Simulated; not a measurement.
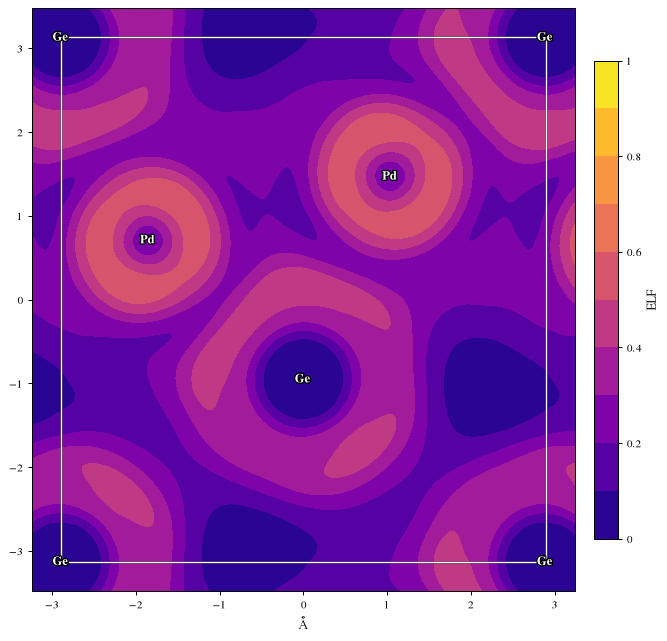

The picture shows: GePd. Electron localisation function on the (010) plane of the conventional cell.

Space group Pnma.

The calculation used an electronic-structure code, DFT PBEsol, scalar-relativistic, plane waves, PAW.

In a PAW calculation such maps are meaningful between the atoms, not at the nuclei.

The calculation's input:

```
crystal:
  lattice:
    - [5.782, 0.0, 0.0]
    - [0.0, 3.481, 0.0]
    - [0.0, 0.0, 6.259]
  atoms:
    - { symbol: Ge, position: [0.81, 0.75, 0.575] }
    - { symbol: Ge, position: [0.19, 0.25, 0.425] }
    - { symbol: Ge, position: [0.69, 0.25, 0.075] }
    - { symbol: Ge, position: [0.31, 0.75, 0.925] }
    - { symbol: Pd, position: [0.995, 0.75, 0.166] }
    - { symbol: Pd, position: [0.005, 0.25, 0.834] }
    - { symbol: Pd, position: [0.505, 0.25, 0.666] }
    - { symbol: Pd, position: [0.495, 0.75, 0.334] }
basis:
  ecutwfc: 420
kpoints:
  mp_grid: { grid: [6, 10, 6] }
hamiltonian:
  xc: pbesol
scf:
  occupations: { method: gaussian, width: 0.1 }
output:
  forces: true
  stress: true
  eigenvalues: true
  write_density: true
  write_potential: true
  elf: true
  volumetric_format: npy
relax:
  adjacent_minimum: "off"
  f_tol: 0.01
  max_steps: 40
```

Run with:

```sh
dft run input.yaml --threads 2 --pin off --max-ram 5120MiB --backend cpu --events-out ev --progress --plain --runs-dir out
```

Below, planes, directions and counts refer to the conventional cell (a = 5.78 Å, b = 3.48 Å, c = 6.26 Å, α = 90.00°, β = 90.00°, γ = 90.00°).

The fields are those of the run's last geometry, not of the input's.

Q: Describe what can be read from this map.

A: The section cuts through Ge and Pd sites. Ge–Pd (2.49 Å): the ELF is about 0.35 at the midpoint (no localised pair shows between them). The features right at Pd lie inside the PAW spheres, where the map follows smoothed inner orbitals and isn't to be read closely.

Q: Does the calculation give a band gap?

A: It is gapless in this calculation (a metal or semimetal).

Timing: the PBEsol relaxation behind this (8 atoms in its input) needed 4.8 min (wall time) on 2 threads of Intel Xeon at 2.5 GHz (Skylake/Cascade Lake), with a peak memory of 0.93 GiB. The host was shared, so the time is rough. The program was a development build.
